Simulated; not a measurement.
**BFH6Si2: trial inputs and their diagnosis**

3 inputs were typed for BFH6Si2. Each is run as it stands; the log then has to tell whether the result can be used.

Computed with an electronic-structure code, Gaussian basis. Level: the settings change from run to run.

## Step 1: The geometry

An earlier PBE0-D4 in a triple-zeta def2 set relaxation fixed the geometry.

SMILES `F[SiH2]B[SiH3]`, 10 atoms, charge 0, spin multiplicity 1.

Atoms are counted from 1 here; the program's logs count them from 0.

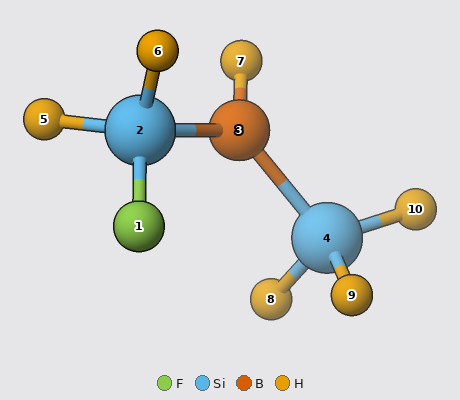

The geometry (fluorine green, silicon blue, boron orange, hydrogen amber); atoms are numbered from 1 in the order of the file.

## Step 2: Try 1

in.yaml reads:

```yaml
crystal:
  periodic: [false, false, false]
  atoms:
    - {symbol: F, position_ang: [-2.158527, 0.823810, 0.103813]}
    - {symbol: Si, position_ang: [-0.881281, 1.440956, -0.811653]}
    - {symbol: B, position_ang: [0.750084, 0.065705, -0.379338]}
    - {symbol: Si, position_ang: [0.777157, -1.247834, 0.946796]}
    - {symbol: H, position_ang: [-1.194945, 1.286546, -2.209764]}
    - {symbol: H, position_ang: [1.853578, 0.824814, -1.051827]}
    - {symbol: H, position_ang: [1.553578, 0.524814, -1.101827]}
    - {symbol: H, position_ang: [0.101559, -2.627122, 0.171064]}
    - {symbol: H, position_ang: [-0.199479, -1.100397, 2.098124]}
    - {symbol: H, position_ang: [2.029438, -1.657896, 1.364794]}
basis:
  gaussian: {orbitals: def2-mTZVP}
hamiltonian: {xc: {name: PBE0-DH}}
```

On the command line:

```console
> dft run in.yaml --threads 2 --pin off --events-out ev --progress --plain --max-ram 4352MiB
```

Standard output:

```text
Functional definition: PBE0-DH
  name "PBE0-DH"
  cite "Brémond & Adamo, J. Chem. Phys. 135, 024106 (2011) doi:10.1063/1.3604569"
  cite "Perdew, Burke & Ernzerhof, Phys. Rev. Lett. 77, 3865 (1996) doi:10.1103/PhysRevLett.77.3865"
  parameter a = 1/2
  parameter c = 1/8
  exchange = (1 - a)*pbe_x + a*exact_x
  correlation = (1 - c)*pbe_c + c*(mp2_os + mp2_ss)
904 factors; integrals over basis functions are off by at most 9.5e-4 eV
mean field evaluation 1: about -19220.5910 eV, gradient 3.5e1 eV
mean field evaluation 2: about -19220.7451 eV, gradient 3.5e1 eV
mean field evaluation 4: about -19223.5478 eV, gradient 3.2e0 eV
mean field evaluation 8: about -19223.6083 eV, gradient 4.4e-1 eV
mean field evaluation 16: about -19223.6098 eV, gradient 4.3e-4 eV
mean field -19223.60978313 eV, -706.4546292992 hartree, gradient 8.9e-6 eV, S^2 0.000000; 0 other end points of the search recorded, 0 dependent functions left out; unrestricted orbitals would lower it
12 core orbitals not correlated: weight in the atoms' cores, before any rotation towards them, 1.000 or more for the frozen orbitals, at most 0.000 for the correlated occupied ones
reference -19223.60980654 eV, -706.4546301597 hartree; 12, 12 occupied and 76, 76 virtual orbitals, 904 factors
second order -16.39346800 eV of doubles, -0.00000000 eV of singles
Total energy: -19225.65899004 eV, -706.5299362643 hartree
```

Run time: 2.7 s. Hardware: 2 threads of Arm Neoverse V2, shared host.

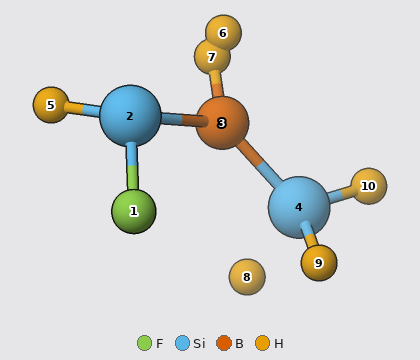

The geometry of this input.

What is wrong: The run converged, but a converged run isn't a right one. One atom was put on top of another. The shortest distance is 0.43 Å (H6–H7), against 1.20 Å in the relaxed molecule. Its coordinates are also moved off the relaxed structure. Its energy is no property of the relaxed molecule. Fix: restore the atom's position.

## Step 3: Try 2

in.yaml reads:

```yaml
crystal:
  periodic: [false, false, false]
  atoms:
    - {symbol: F, position_ang: [-2.182444, 0.965114, 0.116026]}
    - {symbol: Si, position_ang: [-0.884795, 1.317559, -0.764959]}
    - {symbol: B, position_ang: [0.679092, 0.146649, -0.357465]}
    - {symbol: Si, position_ang: [0.677797, -1.364731, 0.958035]}
    - {symbol: H, position_ang: [-1.278725, 1.188464, -2.195451]}
    - {symbol: H, position_ang: [-0.534081, 2.739025, -0.486548]}
    - {symbol: H, position_ang: [1.661601, 0.350798, -1.013311]}
    - {symbol: H, position_ang: [0.155072, -2.521329, 0.166383]}
    - {symbol: H, position_ang: [-0.236999, -1.145842, 2.109197]}
    - {symbol: H, position_ang: [2.026583, -1.726907, 1.470893]}
basis:
  gaussian: {orbitals: aug-cc-pVDZ}
hamiltonian: {xc: {name: PBE1PBE}, dispersion: d4}
scf: {lower_state_search: full}
```

Launched as before.

Standard output:

```text
Error: YAML parse error: error: line 16 column 19: hamiltonian.xc: no functional is named "PBE1PBE"; the names, which are not case-sensitive, are SVWN5, SPW92, PBE, PBE0, PBEsol, revPBE, revPBE0, RPBE, rPW86-PBE, HSE06, wPBEh, LC-wPBE, HISS, HF, BLYP, B3LYP, B3LYP5, BHLYP, CAM-B3LYP, r2SCAN, r2SCANh, r2SCAN0, r2SCAN50, B97, wB97, wB97X, wB97X-V, B97M-V, wB97M-V, B2PLYP, B2GP-PLYP, PBE0-DH, PBE-QIDH
  --> <input>:16:19
   |
14 | basis:
15 |   gaussian: {orbitals: aug-cc-pVDZ}
16 | hamiltonian: {xc: {name: PBE1PBE}, dispersion: d4}
   |                   ^ hamiltonian.xc: no functional is named "PBE1PBE"; the names, which are not case-sensitive, are SVWN5, SPW92, PBE, PBE0, PBEsol, revPBE, revPBE0, RPBE, rPW86-PBE, HSE06, wPBEh, LC-wPBE, HISS, HF, BLYP, B3LYP, B3LYP5, BHLYP, CAM-B3LYP, r2SCAN, r2SCANh, r2SCAN0, r2SCAN50, B97, wB97, wB97X, wB97X-V, B97M-V, wB97M-V, B2PLYP, B2GP-PLYP, PBE0-DH, PBE-QIDH
17 | scf: {lower_state_search: full}
   |
```

It took 0.05 s on 2 threads of Arm Neoverse V2, shared host.

What is wrong: The program refused the input. The method's name isn't one that the program takes here. Fix: name a functional that the program knows.

## Step 4: Try 3

in.yaml reads:

```yaml
crystal:
  periodic: [false, false, false]
  atoms:
    - {symbol: F, position_ang: [-2.182444, 0.965114, 0.116026]}
    - {symbol: Si, position_ang: [-0.884795, 1.317559, -0.764959]}
    - {symbol: B, position_ang: [0.679092, 0.146649, -0.357465]}
    - {symbol: Si, position_ang: [0.677797, -1.364731, 0.958035]}
    - {symbol: H, position_ang: [-1.278725, 1.188464, -2.195451]}
    - {symbol: H, position_ang: [-0.534081, 2.739025, -0.486548]}
    - {symbol: H, position_ang: [1.661601, 0.350798, -1.013311]}
    - {symbol: H, position_ang: [0.155072, -2.521329, 0.166383]}
    - {symbol: H, position_ang: [-0.236999, -1.145842, 2.109197]}
    - {symbol: H, position_ang: [2.026583, -1.726907, 1.470893]}
basis:
  gaussian: {orbitals: cc-pVTZ-rifit, final_grid: {core_spheres: 20, valence_spheres: 16, degree: 47}}
hamiltonian: {xc: {name: rPW86-PBE}}
output: {forces: true}
```

The command is unchanged.

Standard output, shortened:

```text
Functional definition: rPW86-PBE
  name "rPW86-PBE"
  cite "Murray, Lee & Langreth, J. Chem. Theory Comput. 5, 2754 (2009) doi:10.1021/ct900365q"
  cite "Perdew, Burke & Ernzerhof, Phys. Rev. Lett. 77, 3865 (1996) doi:10.1103/PhysRevLett.77.3865"
  parent pbe
[...]
1769 factors; their error is unknown
[...]
mean field -18977.27318228 eV, -697.4019261911 hartree, gradient 2.1e-5 eV, S^2 0.000000; 0 other end points of the search recorded, 0 dependent functions left out
[...]
reference -18977.27325383 eV, -697.4019288203 hartree; 24, 24 occupied and 562, 562 virtual orbitals, 1769 factors
Total energy: -18977.27325383 eV, -697.4019288203 hartree
Atom 0 at    -2.182444     0.965114     0.116026 Å, force     2.329519     0.570093    -1.525812 eV/Å
Atom 1 at    -0.884795     1.317559    -0.764959 Å, force    -2.246230    -0.560281     1.493645 eV/Å
Atom 2 at     0.679092     0.146649    -0.357465 Å, force     0.081797     0.119027    -0.195245 eV/Å
Atom 3 at     0.677797    -1.364731     0.958035 Å, force     0.033893    -0.012825     0.025450 eV/Å
Atom 4 at    -1.278725     1.188464    -2.195451 Å, force     0.064748     0.017732     0.111339 eV/Å
Atom 5 at    -0.534081     2.739025    -0.486548 Å, force    -0.000701    -0.123476    -0.044071 eV/Å
Atom 6 at     1.661601     0.350798    -1.013311 Å, force    -0.246731    -0.083591     0.201144 eV/Å
Atom 7 at     0.155072    -2.521329     0.166383 Å, force     0.052670     0.105082     0.092323 eV/Å
Atom 8 at    -0.236999    -1.145842     2.109197 Å, force     0.085096    -0.043595    -0.115133 eV/Å
Atom 9 at     2.026583    -1.726907     1.470893 Å, force    -0.154060     0.011836    -0.043639 eV/Å
Dipole moment:     0.103055     0.007975    -0.040922 e Å
```

Run time: 17 s. Hardware: 2 threads of Arm Neoverse V2, shared host; peak memory 1.4 GiB.

Diagnosis: It ended without an error, which proves nothing about the input. The set cc-pVTZ-rifit is made for fitting, not for orbitals. Its energy is that of an unsuitable basis. Cure: name an orbital basis such as cc-pVTZ, and keep the fitting set for the fitting key.

## Step 5: Summary

| try | level | ended | cause | time |
| --- | --- | --- | --- | --- |
| 1 | PBE0-DH/def2-mTZVP | converged | one atom was put on top of another | 2.7 s |
| 2 | PBE1PBE/aug-cc-pVDZ | refused | the method's name isn't one that the program takes here | 0.05 s |
| 3 | rPW86-PBE/cc-pVTZ-rifit | converged | the set cc-pVTZ-rifit is made for fitting, not for orbitals | 17 s |

2 converged, 1 refused. A refusal costs next to no computing time. The dangerous case is the input that converges on a wrong geometry, charge, spin, basis or grid: often only a look at the input shows it.
